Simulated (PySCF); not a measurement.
**COS (carbonyl sulfide): RPA/STO-6G**

What is the energy change on altering one bond length of COS (carbonyl sulfide) at RPA/STO-6G? Input form: a Python script.

Program for the calculation: PySCF 2.14.0.

**What was measured.**

NIST CCCBDB quotes, for the gas: dipole moment 0.71 D.

How close the calculation comes is told at the end.

## (1) The system as given

COS has 3 atoms, charge 0, and is taken as a singlet. SMILES: `O=C=S`. Geometry: relaxed at PBE0-D4/def2-TZVP.

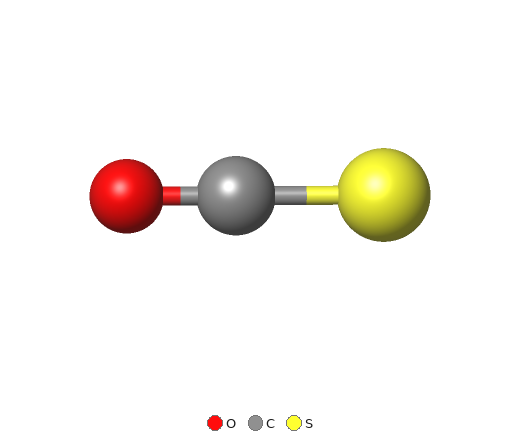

Viewed from a chosen angle; oxygen red, carbon grey, sulfur yellow.

## (2) The energy at RPA/STO-6G

calc.py

```python
from pyscf import gto, scf
from pyscf.gw.rpa import RPA

mol = gto.Mole()
mol.atom = '''
O      0.921990     0.684410     0.582150
C      0.096740     0.071800     0.061080
S     -1.018720    -0.756210    -0.643230
'''
mol.basis = 'sto-6g'
mol.verbose = 4
mol.spin = 0
mol.max_memory = 1860
mol.build()

calc0 = scf.RHF(mol)
calc0.conv_tol = 1e-10
calc0.kernel()
if not calc0.converged:
    calc0 = calc0.newton().run(calc0.mo_coeff, calc0.mo_occ)

rpa = RPA(calc0, frozen=7)
rpa.kernel()
e_exx = calc0.e_tot
energy = e_exx + rpa.e_corr
print('E(%s) = %.9f' % ('RPA', energy))
```

The run is started by

```console
OMP_NUM_THREADS=1 python calc.py
```

The log of the run:

```text
PySCF version 2.14.0

[INPUT] num. atoms = 3
[INPUT] num. electrons = 30
[INPUT] charge = 0
[INPUT] spin (= nelec alpha-beta = 2S) = 0
[INPUT] symmetry False subgroup None
[INPUT] Mole.unit = angstrom
[INPUT] Symbol           X                Y                Z      unit          X                Y                Z       unit  Magmom
[INPUT]  1 O      0.921990000000   0.684410000000   0.582150000000 AA    1.742308589588   1.293347456914   1.100104063416 Bohr   0.0
[INPUT]  2 C      0.096740000000   0.071800000000   0.061080000000 AA    0.182812105290   0.135682335744   0.115424471688 Bohr   0.0
[INPUT]  3 S     -1.018720000000  -0.756210000000  -0.643230000000 AA   -1.925101797617  -1.429029792657  -1.215528535104 Bohr   0.0

nuclear repulsion = 79.6549959314454
number of shells = 11
number of NR pGTOs = 114
number of NR cGTOs = 19
basis = sto-6g
ecp = {}

******** <class 'pyscf.scf.hf.RHF'> ********
method = RHF
initial guess = minao
damping factor = 0
level_shift factor = 0
DIIS = <class 'pyscf.scf.diis.CDIIS'>
diis_start_cycle = 1
diis_space = 8
diis_damp = 0
SCF conv_tol = 1e-10
SCF conv_tol_grad = None
SCF max_cycles = 50
direct_scf = True
direct_scf_tol = 1e-13
Set gradient conv threshold to 1e-05
Initial guess from minao.
init E= -508.948230516411
  HOMO = -0.286800162807572  LUMO = 0.168381015255064  gap/eV = 12.38611
cycle= 1 E= -508.336189802688  delta_E= 0.612  |g|= 0.68  |ddm|= 2.79
  HOMO = -0.271676758505106  LUMO = 0.206165401583536  gap/eV = 13.00275
cycle= 2 E= -508.418463493772  delta_E= -0.0823  |g|= 0.455  |ddm|=  1.3
  HOMO = -0.280159711235047  LUMO = 0.268999405409784  gap/eV = 14.94338
cycle= 3 E= -508.473474104103  delta_E= -0.055  |g|= 0.0308  |ddm|= 0.502
  HOMO = -0.283739023541071  LUMO = 0.27979110601803  gap/eV = 15.33444
cycle= 4 E= -508.473871265661  delta_E= -0.000397  |g|= 0.0222  |ddm|= 0.0818
  HOMO = -0.281411155699179  LUMO = 0.277713789869286  gap/eV = 15.21456
cycle= 5 E= -508.474045974266  delta_E= -0.000175  |g|= 0.00355  |ddm|= 0.0352
  HOMO = -0.28126777557299  LUMO = 0.277004109398204  gap/eV = 15.19135
cycle= 6 E= -508.474054803145  delta_E= -8.83e-06  |g|= 0.000857  |ddm|= 0.0122
  HOMO = -0.281227954885508  LUMO = 0.277186572264529  gap/eV = 15.19523
cycle= 7 E= -508.474055209199  delta_E= -4.06e-07  |g|= 6.4e-05  |ddm|= 0.00292
  HOMO = -0.281222077239041  LUMO = 0.277188683809621  gap/eV = 15.19513
cycle= 8 E= -508.474055211368  delta_E= -2.17e-09  |g|= 1.16e-05  |ddm|= 0.0002
  HOMO = -0.281222137368318  LUMO = 0.277187737138786  gap/eV = 15.19511
cycle= 9 E= -508.474055211442  delta_E= -7.36e-11  |g|= 1.56e-06  |ddm|= 3.51e-05
  HOMO = -0.281222205795068  LUMO = 0.27718753090095  gap/eV = 15.19510
Extra cycle  E= -508.474055211443  delta_E= -9.09e-13  |g|= 5.58e-07  |ddm|= 2.67e-06
converged SCF energy = -508.474055211443
ETB for C: l = 0, exps = 0.28737311 * 2^n , n = 0..12
ETB for C: l = 1, exps = 0.28737311 * 2^n , n = 0..10
ETB for C: l = 2, exps = 0.28737311 * 2^n , n = 0..7
ETB for O: l = 0, exps = 0.491761212 * 2^n , n = 0..12
ETB for O: l = 1, exps = 0.491761212 * 2^n , n = 0..10
ETB for O: l = 2, exps = 0.491761212 * 2^n , n = 0..7
ETB for S: l = 0, exps = 0.2968085966 * 2^n , n = 0..15
ETB for S: l = 1, exps = 0.2968085966 * 2^n , n = 0..13
ETB for S: l = 2, exps = 0.2968085966 * 2^n , n = 0..11

WARN: Even tempered Gaussians are generated as DF auxbasis for  C O S

******** <class 'pyscf.gw.rpa.RPA'> ********
method = RPA
nocc = 8  nmo = 12
frozen orbitals = 7
mem_avail = 1733.03  mem_blk = 0.00  auxlen = 290

******** <class 'pyscf.df.df.DF'> ********
auxbasis = auxmol.basis = {'C': [[0, [np.float64(1177.08025856), 1]], [0, [np.float64(588.54012928), 1]], [0, [np.float64(294.27006464), 1]], [0, [np.float64(147.13503232), 1]], [0, [np.float64(73.56751616), 1]], [0, [np.float64(36.78375808), 1]], [0, [np.float64(18.39187904), 1]], [0, [np.float64(9.19593952), 1]], [0, [np.float64(4.59796976), 1]], [0, [np.float64(2.29898488), 1]], [0, [np.float64(1.14949244), 1]], [0, [np.float64(0.57474622), 1]], [0, [np.float64(0.28737311), 1]], [1, [np.float64(294.27006464), 1]], [1, [np.float64(147.13503232), 1]], [1, [np.float64(73.56751616), 1]], [1, [np.float64(36.78375808), 1]], [1, [np.float64(18.39187904), 1]], [1, [np.float64(9.19593952), 1]], [1, [np.float64(4.59796976), 1]], [1, [np.float64(2.29898488), 1]], [1, [np.float64(1.14949244), 1]], [1, [np.float64(0.57474622), 1]], [1, [np.float64(0.28737311), 1]], [2, [np.float64(36.78375808), 1]], [2, [np.float64(18.39187904), 1]], [2, [np.float64(9.19593952), 1]], [2, [np.float64(4.59796976), 1]], [2, [np.float64(2.29898488), 1]], [2, [np.float64(1.14949244), 1]], [2, [np.float64(0.57474622), 1]], [2, [np.float64(0.28737311), 1]]], 'O': [[0, [np.float64(2014.253924352), 1]], [0, [np.float64(1007.126962176), 1]], [0, [np.float64(503.563481088), 1]], [0, [np.float64(251.781740544), 1]], [0, [np.float64(125.890870272), 1]], [0, [np.float64(62.945435136), 1]], [0, [np.float64(31.472717568), 1]], [0, [np.float64(15.736358784), 1]], [0, [np.float64(7.868179392), 1]], [0, [np.float64(3.934089696), 1]], [0, [np.float64(1.967044848), 1]], [0, [np.float64(0.983522424), 1]], [0, [np.float64(0.491761212), 1]], [1, [np.float64(503.563481088), 1]], [1, [np.float64(251.781740544), 1]], [1, [np.float64(125.890870272), 1]], [1, [np.float64(62.945435136), 1]], [1, [np.float64(31.472717568), 1]], [1, [np.float64(15.736358784), 1]], [1, [np.float64(7.868179392), 1]], [1, [np.float64(3.934089696), 1]], [1, [np.float64(1.967044848), 1]], [1, [np.float64(0.983522424), 1]], [1, [np.float64(0.491761212), 1]], [2, [np.float64(62.945435136), 1]], [2, [np.float64(31.472717568), 1]], [2, [np.float64(15.736358784), 1]], [2, [np.float64(7.868179392), 1]], [2, [np.float64(3.934089696), 1]], [2, [np.float64(1.967044848), 1]], [2, [np.float64(0.983522424), 1]], [2, [np.float64(0.491761212), 1]]], 'S': [[0, [np.float64(9725.8240933888), 1]], [0, [np.float64(4862.9120466944), 1]], [0, [np.float64(2431.4560233472), 1]], [0, [np.float64(1215.7280116736), 1]], [0, [np.float64(607.8640058368), 1]], [0, [np.float64(303.9320029184), 1]], [0, [np.float64(151.9660014592), 1]], [0, [np.float64(75.9830007296), 1]], [0, [np.float64(37.9915003648), 1]], [0, [np.float64(18.9957501824), 1]], [0, [np.float64(9.4978750912), 1]], [0, [np.float64(4.7489375456), 1]], [0, [np.float64(2.3744687728), 1]], [0, [np.float64(1.1872343864), 1]], [0, [np.float64(0.5936171932), 1]], [0, [np.float64(0.2968085966), 1]], [1, [np.float64(2431.4560233472), 1]], [1, [np.float64(1215.7280116736), 1]], [1, [np.float64(607.8640058368), 1]], [1, [np.float64(303.9320029184), 1]], [1, [np.float64(151.9660014592), 1]], [1, [np.float64(75.9830007296), 1]], [1, [np.float64(37.9915003648), 1]], [1, [np.float64(18.9957501824), 1]], [1, [np.float64(9.4978750912), 1]], [1, [np.float64(4.7489375456), 1]], [1, [np.float64(2.3744687728), 1]], [1, [np.float64(1.1872343864), 1]], [1, [np.float64(0.5936171932), 1]], [1, [np.float64(0.2968085966), 1]], [2, [np.float64(607.8640058368), 1]], [2, [np.float64(303.9320029184), 1]], [2, [np.float64(151.9660014592), 1]], [2, [np.float64(75.9830007296), 1]], [2, [np.float64(37.9915003648), 1]], [2, [np.float64(18.9957501824), 1]], [2, [np.float64(9.4978750912), 1]], [2, [np.float64(4.7489375456), 1]], [2, [np.float64(2.3744687728), 1]], [2, [np.float64(1.1872343864), 1]], [2, [np.float64(0.5936171932), 1]], [2, [np.float64(0.2968085966), 1]]]}
Lowest orbital energy difference:  5.5841e-01
E(RPA) = -508.637745003361  E_corr = -0.166635962369617  E_hf = -508.471109040991
E(RPA) = -508.640691174
```

Wall time 0.84 s (1 thread of Arm Neoverse V2, shared host); peak memory 0.12 GiB.

## (3) The distorted shape at the same level

job.py

```python
from pyscf import gto
from pyscf.gw.rpa import RPA

mol = gto.M(
    atom='''
O      2.796269     2.075707     1.765582
C      1.236773     0.918042     0.780903
S     -1.925102    -1.429030    -1.215529
''',
    basis='sto-6g',
    spin=0,
    unit='bohr',
    verbose=4,
    max_memory=1860,
)

hf = mol.RHF()
hf.conv_tol = 1e-10
hf.kernel()
if not hf.converged:
    hf = hf.newton().run(hf.mo_coeff, hf.mo_occ)

rpa = RPA(hf, frozen=7)
rpa.kernel()
e_exx = hf.e_tot
e_tot = e_exx + rpa.e_corr
print('E = %.10f Eh' % e_tot)
```

The run is started by

```console
OMP_NUM_THREADS=1 python job.py
```

The log of the run:

```text
PySCF version 2.14.0

[INPUT] num. atoms = 3
[INPUT] num. electrons = 30
[INPUT] charge = 0
[INPUT] spin (= nelec alpha-beta = 2S) = 0
[INPUT] symmetry False subgroup None
[INPUT] Mole.unit = bohr
[INPUT] Symbol           X                Y                Z      unit          X                Y                Z       unit  Magmom
[INPUT]  1 O      1.479721830402   1.098416840947   0.934305758411 AA    2.796269000000   2.075707000000   1.765582000000 Bohr   0.0
[INPUT]  2 C      0.654472086681   0.485806905067   0.413236071539 AA    1.236773000000   0.918042000000   0.780903000000 Bohr   0.0
[INPUT]  3 S     -1.018720107097  -0.756210109721  -0.643230246012 AA   -1.925102000000  -1.429030000000  -1.215529000000 Bohr   0.0

nuclear repulsion = 63.2030306093041
number of shells = 11
number of NR pGTOs = 114
number of NR cGTOs = 19
basis = sto-6g
ecp = {}

******** <class 'pyscf.scf.hf.RHF'> ********
method = RHF
initial guess = minao
damping factor = 0
level_shift factor = 0
DIIS = <class 'pyscf.scf.diis.CDIIS'>
diis_start_cycle = 1
diis_space = 8
diis_damp = 0
SCF conv_tol = 1e-10
SCF conv_tol_grad = None
SCF max_cycles = 50
direct_scf = True
direct_scf_tol = 1e-13
Set gradient conv threshold to 1e-05
[... 1 set-up line as earlier in the session ...]
init E= -508.079128387924
  HOMO = -0.234559493699728  LUMO = -0.0874598919398352  gap/eV = 4.00278
cycle= 1 E= -508.074949257413  delta_E= 0.00418  |g|= 0.777  |ddm|= 2.64
  HOMO = -0.103881454178086  LUMO = 0.0637850400920573  gap/eV = 4.56244
cycle= 2 E= -508.221884129531  delta_E= -0.147  |g|= 0.608  |ddm|= 1.77
  HOMO = -0.178134160219167  LUMO = 0.205071783961171  gap/eV = 10.42756
cycle= 3 E= -508.345191464911  delta_E= -0.123  |g|= 0.087  |ddm|= 0.79
  HOMO = -0.224639641096437  LUMO = 0.218193443737285  gap/eV = 12.05010
cycle= 4 E= -508.353684993861  delta_E= -0.00849  |g|= 0.0374  |ddm|= 0.287
  HOMO = -0.210980739998674  LUMO = 0.233548693984411  gap/eV = 12.09626
cycle= 5 E= -508.355052617603  delta_E= -0.00137  |g|= 0.00696  |ddm|= 0.131
  HOMO = -0.20964832863544  LUMO = 0.231307761290748  gap/eV = 11.99903
cycle= 6 E= -508.355116492427  delta_E= -6.39e-05  |g|= 0.00102  |ddm|= 0.0376
  HOMO = -0.209945776274309  LUMO = 0.231745011483324  gap/eV = 12.01902
cycle= 7 E= -508.355116950368  delta_E= -4.58e-07  |g|= 0.000167  |ddm|= 0.00224
  HOMO = -0.20992405660304  LUMO = 0.231761859679843  gap/eV = 12.01889
cycle= 8 E= -508.355116965579  delta_E= -1.52e-08  |g|= 3.62e-05  |ddm|= 0.000578
  HOMO = -0.209925368238738  LUMO = 0.231751704259831  gap/eV = 12.01865
cycle= 9 E= -508.355116966556  delta_E= -9.78e-10  |g|= 6.61e-06  |ddm|= 0.000122
  HOMO = -0.209926491871813  LUMO = 0.231756139202946  gap/eV = 12.01880
cycle= 10 E= -508.355116966569  delta_E= -1.31e-11  |g|= 7.69e-07  |ddm|= 1.29e-05
  HOMO = -0.209926641683499  LUMO = 0.231755468701945  gap/eV = 12.01878
Extra cycle  E= -508.35511696657  delta_E= -7.96e-13  |g|= 4.45e-07  |ddm|= 1.69e-06
converged SCF energy = -508.35511696657
ETB for O: l = 0, exps = 0.491761212 * 2^n , n = 0..12
ETB for O: l = 1, exps = 0.491761212 * 2^n , n = 0..10
ETB for O: l = 2, exps = 0.491761212 * 2^n , n = 0..7
ETB for S: l = 0, exps = 0.2968085966 * 2^n , n = 0..15
ETB for S: l = 1, exps = 0.2968085966 * 2^n , n = 0..13
ETB for S: l = 2, exps = 0.2968085966 * 2^n , n = 0..11
ETB for C: l = 0, exps = 0.28737311 * 2^n , n = 0..12
ETB for C: l = 1, exps = 0.28737311 * 2^n , n = 0..10
ETB for C: l = 2, exps = 0.28737311 * 2^n , n = 0..7

WARN: Even tempered Gaussians are generated as DF auxbasis for  O S C

******** <class 'pyscf.gw.rpa.RPA'> ********
method = RPA
nocc = 8  nmo = 12
frozen orbitals = 7
mem_avail = 1732.49  mem_blk = 0.00  auxlen = 290

******** <class 'pyscf.df.df.DF'> ********
auxbasis = auxmol.basis = {'O': [[0, [np.float64(2014.253924352), 1]], [0, [np.float64(1007.126962176), 1]], [0, [np.float64(503.563481088), 1]], [0, [np.float64(251.781740544), 1]], [0, [np.float64(125.890870272), 1]], [0, [np.float64(62.945435136), 1]], [0, [np.float64(31.472717568), 1]], [0, [np.float64(15.736358784), 1]], [0, [np.float64(7.868179392), 1]], [0, [np.float64(3.934089696), 1]], [0, [np.float64(1.967044848), 1]], [0, [np.float64(0.983522424), 1]], [0, [np.float64(0.491761212), 1]], [1, [np.float64(503.563481088), 1]], [1, [np.float64(251.781740544), 1]], [1, [np.float64(125.890870272), 1]], [1, [np.float64(62.945435136), 1]], [1, [np.float64(31.472717568), 1]], [1, [np.float64(15.736358784), 1]], [1, [np.float64(7.868179392), 1]], [1, [np.float64(3.934089696), 1]], [1, [np.float64(1.967044848), 1]], [1, [np.float64(0.983522424), 1]], [1, [np.float64(0.491761212), 1]], [2, [np.float64(62.945435136), 1]], [2, [np.float64(31.472717568), 1]], [2, [np.float64(15.736358784), 1]], [2, [np.float64(7.868179392), 1]], [2, [np.float64(3.934089696), 1]], [2, [np.float64(1.967044848), 1]], [2, [np.float64(0.983522424), 1]], [2, [np.float64(0.491761212), 1]]], 'S': [[0, [np.float64(9725.8240933888), 1]], [0, [np.float64(4862.9120466944), 1]], [0, [np.float64(2431.4560233472), 1]], [0, [np.float64(1215.7280116736), 1]], [0, [np.float64(607.8640058368), 1]], [0, [np.float64(303.9320029184), 1]], [0, [np.float64(151.9660014592), 1]], [0, [np.float64(75.9830007296), 1]], [0, [np.float64(37.9915003648), 1]], [0, [np.float64(18.9957501824), 1]], [0, [np.float64(9.4978750912), 1]], [0, [np.float64(4.7489375456), 1]], [0, [np.float64(2.3744687728), 1]], [0, [np.float64(1.1872343864), 1]], [0, [np.float64(0.5936171932), 1]], [0, [np.float64(0.2968085966), 1]], [1, [np.float64(2431.4560233472), 1]], [1, [np.float64(1215.7280116736), 1]], [1, [np.float64(607.8640058368), 1]], [1, [np.float64(303.9320029184), 1]], [1, [np.float64(151.9660014592), 1]], [1, [np.float64(75.9830007296), 1]], [1, [np.float64(37.9915003648), 1]], [1, [np.float64(18.9957501824), 1]], [1, [np.float64(9.4978750912), 1]], [1, [np.float64(4.7489375456), 1]], [1, [np.float64(2.3744687728), 1]], [1, [np.float64(1.1872343864), 1]], [1, [np.float64(0.5936171932), 1]], [1, [np.float64(0.2968085966), 1]], [2, [np.float64(607.8640058368), 1]], [2, [np.float64(303.9320029184), 1]], [2, [np.float64(151.9660014592), 1]], [2, [np.float64(75.9830007296), 1]], [2, [np.float64(37.9915003648), 1]], [2, [np.float64(18.9957501824), 1]], [2, [np.float64(9.4978750912), 1]], [2, [np.float64(4.7489375456), 1]], [2, [np.float64(2.3744687728), 1]], [2, [np.float64(1.1872343864), 1]], [2, [np.float64(0.5936171932), 1]], [2, [np.float64(0.2968085966), 1]]], 'C': [[0, [np.float64(1177.08025856), 1]], [0, [np.float64(588.54012928), 1]], [0, [np.float64(294.27006464), 1]], [0, [np.float64(147.13503232), 1]], [0, [np.float64(73.56751616), 1]], [0, [np.float64(36.78375808), 1]], [0, [np.float64(18.39187904), 1]], [0, [np.float64(9.19593952), 1]], [0, [np.float64(4.59796976), 1]], [0, [np.float64(2.29898488), 1]], [0, [np.float64(1.14949244), 1]], [0, [np.float64(0.57474622), 1]], [0, [np.float64(0.28737311), 1]], [1, [np.float64(294.27006464), 1]], [1, [np.float64(147.13503232), 1]], [1, [np.float64(73.56751616), 1]], [1, [np.float64(36.78375808), 1]], [1, [np.float64(18.39187904), 1]], [1, [np.float64(9.19593952), 1]], [1, [np.float64(4.59796976), 1]], [1, [np.float64(2.29898488), 1]], [1, [np.float64(1.14949244), 1]], [1, [np.float64(0.57474622), 1]], [1, [np.float64(0.28737311), 1]], [2, [np.float64(36.78375808), 1]], [2, [np.float64(18.39187904), 1]], [2, [np.float64(9.19593952), 1]], [2, [np.float64(4.59796976), 1]], [2, [np.float64(2.29898488), 1]], [2, [np.float64(1.14949244), 1]], [2, [np.float64(0.57474622), 1]], [2, [np.float64(0.28737311), 1]]]}
Lowest orbital energy difference:  4.4168e-01
E(RPA) = -508.498266329862  E_corr = -0.144865683265549  E_hf = -508.353400646596
E = -508.4999826498 Eh
```

Run time: 0.84 s. Hardware: 1 thread of Arm Neoverse V2, shared host; peak memory 0.12 GiB.

## (4) What came out

At RPA/STO-6G, 7 core orbitals frozen:

| quantity | value |
| --- | --- |
| first shape: total energy | -508.64069 Eh |
| first shape: dipole moment (Hartree–Fock density) | 0.19 D |
| first shape: HOMO energy (Hartree–Fock orbitals) | -7.65 eV |
| first shape: LUMO energy (Hartree–Fock orbitals) | 7.54 eV |
| first shape: HOMO–LUMO gap (Hartree–Fock orbitals) | 15.20 eV |
| first shape: RPA correlation energy (valence) | -166.6 mEh |
| distorted shape: total energy | -508.49998 Eh |
| distorted shape: dipole moment (Hartree–Fock density) | 1.28 D |
| distorted shape: HOMO energy (Hartree–Fock orbitals) | -5.71 eV |
| distorted shape: LUMO energy (Hartree–Fock orbitals) | 6.31 eV |
| distorted shape: HOMO–LUMO gap (Hartree–Fock orbitals) | 12.02 eV |
| distorted shape: RPA correlation energy (valence) | -144.9 mEh |
| energy change with the C2–S3 bond stretched from 1.558 to 2.336 Å | 3.829 eV |

What this shows: With the C2–S3 bond stretched from 1.558 to 2.336 Å the energy rises by 3.83 eV (369 kJ/mol). The first shape isn't relaxed at this level, so the change isn't measured from a minimum. A restricted reference can't describe the breaking bond well at this length. Mulliken charges (first shape) of the mean-field density run from -0.21 on O1 to +0.13 on C2; they depend strongly on the basis. Experiment gives 0.71 D for the dipole moment (NIST CCCBDB), so the computed value is 0.52 D (73 %) too low.
